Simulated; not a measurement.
**The chlorine atom (doublet): from Hartree-Fock to the top rungs, cc-pVQZ**

Aim: climb from Hartree-Fock through coupled cluster and multireference methods for the chlorine atom (doublet) at one geometry and basis, and see what each rung misses.

Computed with an electronic-structure code, Gaussian basis. Level: cc-pVQZ, core rule «outside noble gas», up to 5 orbitals frozen.

To be run: UHF; CCSD(T) on ROHF; CCSD(T) on UHF; BCCD(T) on ROHF; CISD; CCSDT(Q) on ROHF; CCSDT(Q) on UHF; CASSCF and MRCISD+Q, 7 electrons in 4 orbitals; CASSCF and MRCISD+Q(relaxed), 7 electrons in 4 orbitals; CASSCF and NEVPT4(SD), 7 electrons in 4 orbitals; CASSCF and NEVPT2, 7 electrons in 4 orbitals.

**1. The atom**

A free atom, in its lowest state of this spin that the program finds.

1 atom, charge 0, spin multiplicity 2.

In the tables R marks a restricted open-shell determinant and U an unrestricted one; 'valence' is the active space of 7 electrons in 4 orbitals; energies count from the table's Hartree-Fock row.

**2. UHF**

in.yaml reads:

```yaml
crystal:
  periodic: [false, false, false]
  atoms:
    - {symbol: Cl, position_ang: [0.000000, 0.000000, 0.000000]}
basis:
  gaussian: {orbitals: cc-pVQZ}
magnetization: {spin_polarized: true, initial_magnetization: 1}
hamiltonian: {xc: hf}
output: {orbitals: {seedname: orbitals}}
```

Started as:

```
> dft run in.yaml --threads 1 --pin off --events-out ev --progress --plain --max-ram 2393MiB
```

What it wrote:

```text
Functional definition: HF
  name "HF"
  cite "Fock, Z. Phys. 61, 126 (1930) doi:10.1007/BF01340294"
  parent pbe
  exchange = exact_x
  correlation = 0
355 factors; their error is unknown
mean field evaluation 1: about -12503.0125 eV, gradient 5.9e0 eV
mean field evaluation 2: about -12503.2093 eV, gradient 2.1e0 eV
mean field evaluation 4: about -12503.2426 eV, gradient 1.6e-1 eV
mean field evaluation 8: about -12503.3349 eV, gradient 1.6e-4 eV
mean field evaluation 16: about -12503.3346 eV, gradient 1.1e-1 eV
mean field evaluation 32: about -12503.3344 eV, gradient 1.6e-1 eV
mean field -12503.33492462 eV, -459.4890834149 hartree, gradient 7.2e-6 eV, S^2 0.760269; 0 other end points of the search recorded, 0 dependent functions left out
reference -12503.33492462 eV, -459.4890834149 hartree; 9, 8 occupied and 50, 51 virtual orbitals, 355 factors
Total energy: -12503.33492462 eV, -459.4890834149 hartree
```

Wall time 0.27 s (1 thread of Arm Neoverse V1, shared host).

From the report: ⟨S²⟩ of the determinant 0.760 (pure doublet: 0.75).

**3. CCSD(T) on ROHF**

in.yaml reads:

```yaml
crystal:
  periodic: [false, false, false]
  atoms:
    - {symbol: Cl, position_ang: [0.000000, 0.000000, 0.000000]}
basis:
  gaussian: {orbitals: cc-pVQZ}
magnetization: {spin_polarized: false, initial_magnetization: 1}
correlation: {method: ccsd_t, electrons: outside_noble_gas}
```

Launched as before.

What it wrote, cut to the lines that bear on the results:

```text
Functional definition: HF
  name "HF"
  cite "Fock, Z. Phys. 61, 126 (1930) doi:10.1007/BF01340294"
  parent pbe
[...]
354 factors; integrals over basis functions are off by at most 2.1e-4 eV
[...]
mean field -12503.17584238 eV, -459.4832372505 hartree, gradient 2.9e-6 eV, S^2 0.750000; 4 other end points of the search recorded, 0 dependent functions left out
[...]
5 core orbitals not correlated: weight in the atoms' cores, before any rotation towards them, 1.000 or more for the frozen orbitals, at most 0.000 for the correlated occupied ones
reference -12503.17584238 eV, -459.4832372505 hartree; 4, 3 occupied and 50, 51 virtual orbitals, 354 factors
second order -4.85088209 eV of doubles, -0.09997757 eV of singles
cycle   1  -5.39016876 eV  change   -4.4e-1 eV  update   3.6e-2
[...]
cycle   8  -5.51620726 eV  change    2.5e-6 eV  update   2.4e-6
perturbative correction -0.19945872 eV, -0.0073299727 hartree
Total energy: -12508.89150836 eV, -459.6932841010 hartree
```

It took 1.4 s on 1 thread of Arm Neoverse V1, shared host.

From the report: correlation -5.7157 eV; T1 0.014; largest double amplitude 0.05.

**4. CCSD(T) on UHF**

in.yaml reads:

```yaml
crystal:
  periodic: [false, false, false]
  atoms:
    - {symbol: Cl, position_ang: [0.000000, 0.000000, 0.000000]}
basis:
  gaussian: {orbitals: cc-pVQZ}
magnetization: {spin_polarized: true, initial_magnetization: 1}
correlation: {method: ccsd_t, electrons: outside_noble_gas}
```

Same command.

What it wrote, cut to the lines that bear on the results:

```text
Functional definition: HF
  name "HF"
  cite "Fock, Z. Phys. 61, 126 (1930) doi:10.1007/BF01340294"
  parent pbe
[...]
354 factors; integrals over basis functions are off by at most 2.1e-4 eV
[...]
mean field -12503.33522836 eV, -459.4890945771 hartree, gradient 5.8e-6 eV, S^2 0.760269; 4 other end points of the search recorded, 0 dependent functions left out
5 core orbitals not correlated: weight in the atoms' cores, before any rotation towards them, 1.000 or more for the frozen orbitals, at most 0.000 for the correlated occupied ones
reference -12503.33522836 eV, -459.4890945771 hartree; 4, 3 occupied and 50, 51 virtual orbitals, 354 factors
second order -4.75869452 eV of doubles, -0.00000000 eV of singles
cycle   1  -5.22051143 eV  change   -4.6e-1 eV  update   3.9e-2
[...]
cycle   8  -5.36275185 eV  change    8.6e-7 eV  update   2.5e-6
perturbative correction -0.19419656 eV, -0.0071365920 hartree
Total energy: -12508.89217676 eV, -459.6933086644 hartree
```

It took 1.4 s on 1 thread of Arm Neoverse V1, shared host.

From the report: ⟨S²⟩ of the determinant 0.760 (pure doublet: 0.75); correlation -5.5569 eV; T1 0.008; largest double amplitude 0.05.

**5. BCCD(T) on ROHF**

in.yaml reads:

```yaml
crystal:
  periodic: [false, false, false]
  atoms:
    - {symbol: Cl, position_ang: [0.000000, 0.000000, 0.000000]}
basis:
  gaussian: {orbitals: cc-pVQZ}
magnetization: {spin_polarized: false, initial_magnetization: 1}
correlation: {method: bccd_t, electrons: outside_noble_gas}
```

Same command.

What it wrote, cut to the lines that bear on the results:

```text
Functional definition: HF
  name "HF"
  cite "Fock, Z. Phys. 61, 126 (1930) doi:10.1007/BF01340294"
  parent pbe
[...]
354 factors; integrals over basis functions are off by at most 2.1e-4 eV
[...]
mean field -12503.17584238 eV, -459.4832372505 hartree, gradient 2.9e-6 eV, S^2 0.750000; 4 other end points of the search recorded, 0 dependent functions left out
[...]
5 core orbitals not correlated: weight in the atoms' cores, before any rotation towards them, 1.000 or more for the frozen orbitals, at most 0.000 for the correlated occupied ones
reference -12503.17584238 eV, -459.4832372505 hartree; 4, 3 occupied and 50, 51 virtual orbitals, 354 factors
second order -4.85088209 eV of doubles, -0.09997757 eV of singles
cycle   1  -5.39706947 eV  change   -4.4e-1 eV  update   3.6e-2
[...]
cycle   8  -5.51831839 eV  change    5.2e-6 eV  update   3.4e-6
perturbative correction -0.19714408 eV, -0.0072449113 hartree
Total energy: -12508.89130485 eV, -459.6932766223 hartree
```

It took 1.8 s on 1 thread of Arm Neoverse V1, shared host.

From the report: correlation -5.7155 eV; largest double amplitude 0.05.

**6. CISD**

Changes to in.yaml since step 5:

```diff
@@ -7,2 +7,2 @@
 magnetization: {spin_polarized: false, initial_magnetization: 1}
-correlation: {method: bccd_t, electrons: outside_noble_gas}
+correlation: {active_space: {ras: {orbitals: [3, 1, 50], electrons: 7, max_holes: 2, max_particles: 2}, fixed_orbitals: true}}
```

Launched as before.

What it wrote:

```text
Functional definition: HF
  name "HF"
  cite "Fock, Z. Phys. 61, 126 (1930) doi:10.1007/BF01340294"
  parent pbe
  exchange = exact_x
  correlation = 0
354 factors; integrals over basis functions are off by at most 2.1e-4 eV
mean field evaluation 1: about -12503.0906 eV, gradient 5.1e0 eV
mean field evaluation 2: about -12503.0906 eV, gradient 5.1e0 eV
mean field evaluation 4: about -12503.1751 eV, gradient 2.6e-1 eV
mean field evaluation 8: about -12503.1758 eV, gradient 3.1e-7 eV
mean field evaluation 16: about -12503.1758 eV, gradient 1.7e-4 eV
mean field evaluation 32: about -12503.1758 eV, gradient 2.8e-3 eV
mean field -12503.17584238 eV, -459.4832372505 hartree, gradient 2.9e-6 eV, S^2 0.750000; 3 other end points of the search recorded, 0 dependent functions left out
reference -12503.17584238 eV, -459.4832372505 hartree; 9, 8 occupied and 50, 51 virtual orbitals, 354 factors
state -12508.48850040 eV, -459.6784738317 hartree
Total energy: -12508.48850040 eV, -459.6784738317 hartree
```

It took 2.1 s on 1 thread of Arm Neoverse V1, shared host.

From the report: 7,873 determinants.

**7. CCSDT(Q) on ROHF**

in.yaml reads:

```yaml
crystal:
  periodic: [false, false, false]
  atoms:
    - {symbol: Cl, position_ang: [0.000000, 0.000000, 0.000000]}
basis:
  gaussian: {orbitals: cc-pVQZ}
magnetization: {spin_polarized: false, initial_magnetization: 1}
correlation: {method: ccsdt_q, electrons: outside_noble_gas}
```

Same command.

What it wrote, cut to the lines that bear on the results:

```text
Functional definition: HF
  name "HF"
  cite "Fock, Z. Phys. 61, 126 (1930) doi:10.1007/BF01340294"
  parent pbe
[...]
562 factors; integrals over basis functions are off by at most 2.5e-8 eV
[...]
mean field -12503.17584246 eV, -459.4832372535 hartree, gradient 1.2e-6 eV, S^2 0.750000; 4 other end points of the search recorded, 0 dependent functions left out
[...]
5 core orbitals not correlated: weight in the atoms' cores, before any rotation towards them, 1.000 or more for the frozen orbitals, at most 0.000 for the correlated occupied ones
reference -12503.17584246 eV, -459.4832372535 hartree; 4, 3 occupied and 50, 51 virtual orbitals, 562 factors
second order -4.85090590 eV of doubles, -0.09997762 eV of singles
cycle   1  -5.39017705 eV  change   -4.4e-1 eV  update   4.9e-2
[...]
cycle  11  -5.73411079 eV  change    4.2e-7 eV  update   4.1e-7
perturbative correction -0.00646134 eV, -0.0002374500 hartree
Total energy: -12508.91641460 eV, -459.6941993883 hartree
```

Run time: 31 s. Hardware: 1 thread of Arm Neoverse V1, shared host; peak memory 0.46 GiB.

From the report: correlation -5.7406 eV; T1 0.014; largest double amplitude 0.05.

**8. CCSDT(Q) on UHF**

in.yaml reads:

```yaml
crystal:
  periodic: [false, false, false]
  atoms:
    - {symbol: Cl, position_ang: [0.000000, 0.000000, 0.000000]}
basis:
  gaussian: {orbitals: cc-pVQZ}
magnetization: {spin_polarized: true, initial_magnetization: 1}
correlation: {method: ccsdt_q, electrons: outside_noble_gas}
```

The command is unchanged.

What it wrote, cut to the lines that bear on the results:

```text
Functional definition: HF
  name "HF"
  cite "Fock, Z. Phys. 61, 126 (1930) doi:10.1007/BF01340294"
  parent pbe
[...]
562 factors; integrals over basis functions are off by at most 2.5e-8 eV
[...]
mean field -12503.33522856 eV, -459.4890945844 hartree, gradient 7.8e-6 eV, S^2 0.760269; 4 other end points of the search recorded, 0 dependent functions left out
5 core orbitals not correlated: weight in the atoms' cores, before any rotation towards them, 1.000 or more for the frozen orbitals, at most 0.000 for the correlated occupied ones
reference -12503.33522856 eV, -459.4890945844 hartree; 4, 3 occupied and 50, 51 virtual orbitals, 562 factors
second order -4.75871794 eV of doubles, -0.00000000 eV of singles
cycle   1  -5.22051961 eV  change   -4.6e-1 eV  update   5.0e-2
[...]
cycle  11  -5.57624457 eV  change    2.8e-7 eV  update   5.2e-7
perturbative correction -0.00619088 eV, -0.0002275105 hartree
Total energy: -12508.91766400 eV, -459.6942453032 hartree
```

Run time: 28 s. Hardware: 1 thread of Arm Neoverse V1, shared host; peak memory 0.4 GiB.

From the report: ⟨S²⟩ of the determinant 0.760 (pure doublet: 0.75); correlation -5.5824 eV; T1 0.007; largest double amplitude 0.05.

**9. CASSCF and MRCISD+Q, 7 electrons in 4 orbitals**

in.yaml reads:

```yaml
crystal:
  periodic: [false, false, false]
  atoms:
    - {symbol: Cl, position_ang: [0.000000, 0.000000, 0.000000]}
basis:
  gaussian: {orbitals: cc-pVQZ}
magnetization: {spin_polarized: false, initial_magnetization: 1}
correlation: {method: fic_mrcisd_q, electrons: outside_noble_gas, active_space: {window: {electrons: 7, orbitals: 4}, shells: [{species: Cl, l: s, shell: 3}, {species: Cl, l: p, shell: 3}]}}
```

Same command.

What it wrote, cut to the lines that bear on the results:

```text
Functional definition: HF
  name "HF"
  cite "Fock, Z. Phys. 61, 126 (1930) doi:10.1007/BF01340294"
  parent pbe
[...]
562 factors; integrals over basis functions are off by at most 2.5e-8 eV
[...]
mean field -12503.17584246 eV, -459.4832372535 hartree, gradient 1.2e-6 eV, S^2 0.750000; 3 other end points of the search recorded, 0 dependent functions left out
reference -12503.17584246 eV, -459.4832372535 hartree; 9, 8 occupied and 50, 51 virtual orbitals, 562 factors
state -12503.17584246 eV, -459.4832372535 hartree
contracted CI cycle   1: correlation 0.00000000 eV, 0.0000000000 hartree, residual 2.27e1 eV
contracted CI cycle   2: correlation -5.14934288 eV, -0.1892348606 hartree, residual 3.46e0 eV
contracted CI cycle   3: correlation -5.28439441 eV, -0.1941979127 hartree, residual 7.24e-1 eV
contracted CI cycle   4: correlation -5.29104511 eV, -0.1944423214 hartree, residual 1.62e-1 eV
contracted CI cycle   5: correlation -5.29136010 eV, -0.1944538971 hartree, residual 3.37e-2 eV
contracted CI cycle   6: correlation -5.29137188 eV, -0.1944543299 hartree, residual 5.89e-3 eV
contracted CI cycle   7: correlation -5.29137229 eV, -0.1944543451 hartree, residual 1.43e-3 eV
contracted CI cycle   8: correlation -5.29137231 eV, -0.1944543459 hartree, residual 2.94e-4 eV
state -12503.17584246 eV, -459.4832372535 hartree; corrected -12508.84637141 eV, -459.6916253488 hartree
Total energy: -12508.84637141 eV, -459.6916253488 hartree
Checks for a lower state left out: starts, orbital_swaps
```

Wall time 1.1 s (1 thread of Arm Neoverse V1, shared host).

From the report: 1 determinant; active occupations 2.00, 2.00, 2.00, 1.00.

**10. CASSCF and MRCISD+Q(relaxed), 7 electrons in 4 orbitals**

in.yaml reads:

```yaml
crystal:
  periodic: [false, false, false]
  atoms:
    - {symbol: Cl, position_ang: [0.000000, 0.000000, 0.000000]}
basis:
  gaussian: {orbitals: cc-pVQZ}
magnetization: {spin_polarized: false, initial_magnetization: 1}
correlation: {method: fic_mrcisd_q_relaxed, electrons: outside_noble_gas, active_space: {window: {electrons: 7, orbitals: 4}, shells: [{species: Cl, l: s, shell: 3}, {species: Cl, l: p, shell: 3}]}}
```

The command is unchanged.

What it wrote, cut to the lines that bear on the results:

```text
Functional definition: HF
  name "HF"
  cite "Fock, Z. Phys. 61, 126 (1930) doi:10.1007/BF01340294"
  parent pbe
[...]
562 factors; integrals over basis functions are off by at most 2.5e-8 eV
[...]
mean field -12503.17584246 eV, -459.4832372535 hartree, gradient 1.2e-6 eV, S^2 0.750000; 3 other end points of the search recorded, 0 dependent functions left out
reference -12503.17584246 eV, -459.4832372535 hartree; 9, 8 occupied and 50, 51 virtual orbitals, 562 factors
state -12503.17584246 eV, -459.4832372535 hartree
contracted CI cycle   1: correlation 0.00000000 eV, 0.0000000000 hartree, residual 2.27e1 eV
contracted CI cycle   2: correlation -5.14934288 eV, -0.1892348606 hartree, residual 3.46e0 eV
contracted CI cycle   3: correlation -5.28439441 eV, -0.1941979127 hartree, residual 7.24e-1 eV
contracted CI cycle   4: correlation -5.29104511 eV, -0.1944423214 hartree, residual 1.62e-1 eV
contracted CI cycle   5: correlation -5.29136010 eV, -0.1944538971 hartree, residual 3.37e-2 eV
contracted CI cycle   6: correlation -5.29137188 eV, -0.1944543299 hartree, residual 5.89e-3 eV
contracted CI cycle   7: correlation -5.29137229 eV, -0.1944543451 hartree, residual 1.43e-3 eV
contracted CI cycle   8: correlation -5.29137231 eV, -0.1944543459 hartree, residual 2.94e-4 eV
state -12503.17584246 eV, -459.4832372535 hartree; corrected -12508.84637141 eV, -459.6916253488 hartree
Total energy: -12508.84637141 eV, -459.6916253488 hartree
Checks for a lower state left out: starts, orbital_swaps
```

Wall time 1.1 s (1 thread of Arm Neoverse V1, shared host).

From the report: 1 determinant; active occupations 2.00, 2.00, 2.00, 1.00.

**11. CASSCF and NEVPT4(SD), 7 electrons in 4 orbitals**

in.yaml reads:

```yaml
crystal:
  periodic: [false, false, false]
  atoms:
    - {symbol: Cl, position_ang: [0.000000, 0.000000, 0.000000]}
basis:
  gaussian: {orbitals: cc-pVQZ}
magnetization: {spin_polarized: false, initial_magnetization: 1}
correlation: {method: fic_nevpt4_sd, electrons: outside_noble_gas, active_space: {window: {electrons: 7, orbitals: 4}, shells: [{species: Cl, l: s, shell: 3}, {species: Cl, l: p, shell: 3}]}}
```

The command is unchanged.

What it wrote:

```text
Functional definition: HF
  name "HF"
  cite "Fock, Z. Phys. 61, 126 (1930) doi:10.1007/BF01340294"
  parent pbe
  exchange = exact_x
  correlation = 0
562 factors; integrals over basis functions are off by at most 2.5e-8 eV
mean field evaluation 1: about -12503.0906 eV, gradient 5.1e0 eV
mean field evaluation 2: about -12503.0906 eV, gradient 5.1e0 eV
mean field evaluation 4: about -12503.1750 eV, gradient 2.6e-1 eV
mean field evaluation 8: about -12503.1758 eV, gradient 2.8e-6 eV
mean field evaluation 16: about -12503.1758 eV, gradient 1.8e-4 eV
mean field evaluation 32: about -12503.1758 eV, gradient 2.5e-3 eV
mean field -12503.17584246 eV, -459.4832372535 hartree, gradient 1.2e-6 eV, S^2 0.750000; 3 other end points of the search recorded, 0 dependent functions left out
reference -12503.17584246 eV, -459.4832372535 hartree; 9, 8 occupied and 50, 51 virtual orbitals, 562 factors
state -12503.17584246 eV, -459.4832372535 hartree
state -12503.17584246 eV, -459.4832372535 hartree; corrected -12508.73674005 eV, -459.6875964705 hartree
Total energy: -12508.73674005 eV, -459.6875964705 hartree
Checks for a lower state left out: starts, orbital_swaps
```

It took 1 s on 1 thread of Arm Neoverse V1, shared host.

From the report: 1 determinant; active occupations 2.00, 2.00, 2.00, 1.00.

**12. CASSCF and NEVPT2, 7 electrons in 4 orbitals**

in.yaml reads:

```yaml
crystal:
  periodic: [false, false, false]
  atoms:
    - {symbol: Cl, position_ang: [0.000000, 0.000000, 0.000000]}
basis:
  gaussian: {orbitals: cc-pVQZ}
magnetization: {spin_polarized: false, initial_magnetization: 1}
correlation: {method: sc_nevpt2, electrons: outside_noble_gas, active_space: {window: {electrons: 7, orbitals: 4}, shells: [{species: Cl, l: s, shell: 3}, {species: Cl, l: p, shell: 3}]}}
```

The command is unchanged.

What it wrote:

```text
Functional definition: HF
  name "HF"
  cite "Fock, Z. Phys. 61, 126 (1930) doi:10.1007/BF01340294"
  parent pbe
  exchange = exact_x
  correlation = 0
562 factors; integrals over basis functions are off by at most 2.5e-8 eV
mean field evaluation 1: about -12503.0906 eV, gradient 5.1e0 eV
mean field evaluation 2: about -12503.0906 eV, gradient 5.1e0 eV
mean field evaluation 4: about -12503.1750 eV, gradient 2.6e-1 eV
mean field evaluation 8: about -12503.1758 eV, gradient 2.8e-6 eV
mean field evaluation 16: about -12503.1758 eV, gradient 1.8e-4 eV
mean field evaluation 32: about -12503.1758 eV, gradient 2.5e-3 eV
mean field -12503.17584246 eV, -459.4832372535 hartree, gradient 1.2e-6 eV, S^2 0.750000; 3 other end points of the search recorded, 0 dependent functions left out
reference -12503.17584246 eV, -459.4832372535 hartree; 9, 8 occupied and 50, 51 virtual orbitals, 562 factors
state -12503.17584246 eV, -459.4832372535 hartree
state -12503.17584246 eV, -459.4832372535 hartree; corrected -12507.55529834 eV, -459.6441792884 hartree
Total energy: -12507.55529834 eV, -459.6441792884 hartree
Checks for a lower state left out: starts, orbital_swaps
```

Wall time 0.75 s (1 thread of Arm Neoverse V1, shared host).

From the report: 1 determinant; active occupations 2.00, 2.00, 2.00, 1.00.

**13. Natural occupations**

Natural occupations of the CASSCF valence state about the gap (report; correlated orbitals 1 to 4): 2.000, 2.000, 2.000, 1.000. The count of effectively unpaired electrons, Σ n²(2 − n)², is 1.00; a single determinant of this spin has 1.

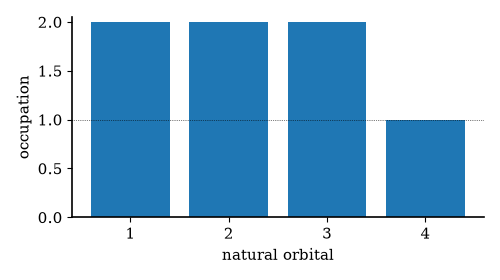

Natural occupations of the CASSCF valence state.

**14. The ladder**

The yardstick is UCCSDT(Q), where the cluster series has nearly closed. Rows without a time come out of other runs: HF, MP2 and CCSD of CCSD(T), CCSDT of CCSDT(Q), CASSCF and MRCISD of the multireference runs.

Differences are taken before rounding.

| method | energy from the lowest RHF (meV) | from UCCSDT(Q) (meV) | time |
| --- | --- | --- | --- |
| RHF | 0.0 | +5741.8 |  |
| UHF | -159.4 | +5582.4 |  |
| RMP2 | -4950.9 | +791.0 |  |
| UMP2 | -4918.1 | +823.7 |  |
| CISD | -5312.7 | +429.2 | 2.1 s |
| RCCSD | -5516.2 | +225.6 |  |
| UCCSD | -5522.1 | +219.7 |  |
| RCCSD(T) | -5715.7 | +26.2 | 1.4 s |
| UCCSD(T) | -5716.3 | +25.5 | 1.4 s |
| BCCD(T) | -5715.5 | +26.4 | 1.8 s |
| RCCSDT | -5734.1 | +7.7 |  |
| UCCSDT | -5735.6 | +6.2 |  |
| RCCSDT(Q) | -5740.6 | +1.2 | 31 s |
| UCCSDT(Q) | -5741.8 | 0 | 28 s |
| CASSCF valence | 0.0 | +5741.8 |  |
| NEVPT2 valence | -4379.5 | +1362.4 | 0.75 s |
| NEVPT4(SD) valence | -5560.9 | +180.9 | 1 s |
| MRCISD valence | -5291.4 | +450.4 |  |
| MRCISD+Q valence | -5670.5 | +71.3 | 1.1 s |
| MRCISD+Q(relaxed) valence | -5670.5 | +71.3 | 1.1 s |

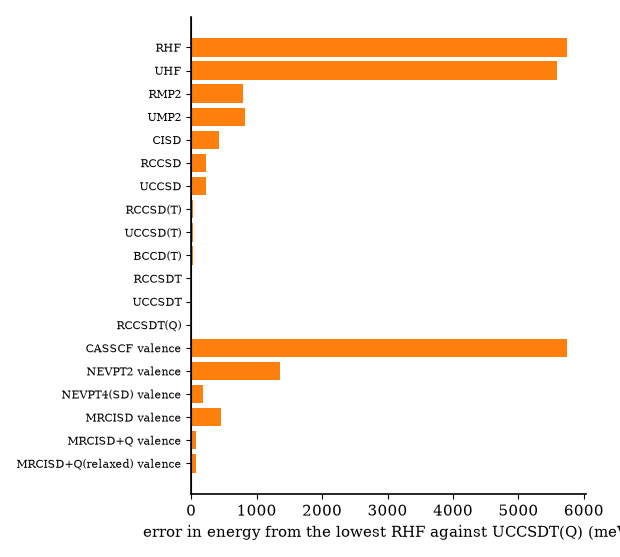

How far each level lands from UCCSDT(Q).

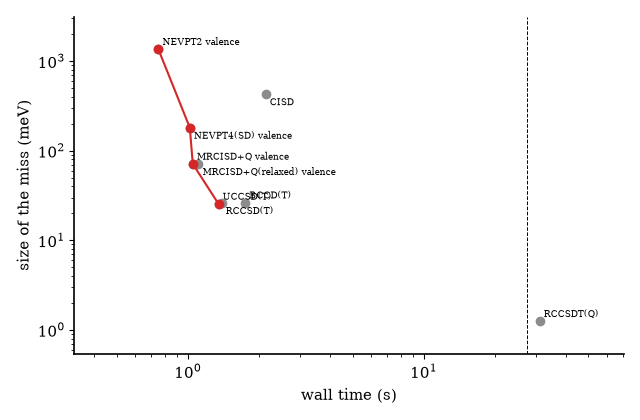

Accuracy for the time spent; red marks the levels that beat every quicker one drawn (of those quicker than the yardstick), and the dashed line is the time of UCCSDT(Q). Times are from a shared host.

**15. Outcome**

| quantity | value |
| --- | --- |
| UCCSDT(Q) below the RHF energy | -5.7418 eV |
| RMP2 from UCCSDT(Q) | +791.0 meV |
| UMP2 from UCCSDT(Q) | +823.7 meV |
| RCCSD from UCCSDT(Q) | +225.6 meV |
| RCCSD(T) from UCCSDT(Q) | +26.2 meV |
| UCCSD(T) from UCCSDT(Q) | +25.5 meV |
| RCCSDT(Q) from UCCSDT(Q) | +1.2 meV |
| NEVPT2 valence from UCCSDT(Q) | +1362.4 meV |
| NEVPT4(SD) valence from UCCSDT(Q) | +180.9 meV |
| MRCISD+Q valence from UCCSDT(Q) | +71.3 meV |
| levels within 1 kcal/mol (43 meV) | RCCSD(T), UCCSD(T), BCCD(T), RCCSDT, UCCSDT, RCCSDT(Q) |
| T1 diagnostic | 0.014 |
| effectively unpaired electrons | 1.00 |

**Reading.** RCCSD(T) misses by +26.2 meV, 0.5 % of the correlation energy. One determinant dominates. Of the multireference levels listed MRCISD+Q valence comes nearest in total energy (+71.3 meV), which doesn't show that its space is the better one. These misses are within one basis, not against nature; the frozen cores of restricted and unrestricted runs differ, which can shift their rows.

UCCSD(T) reaches 25.5 meV from the reference in 1.4 s, where UCCSDT(Q) took 28 s; the quickest level in the cost chart, NEVPT2 valence, takes 0.75 s and misses by 1362.4 meV.
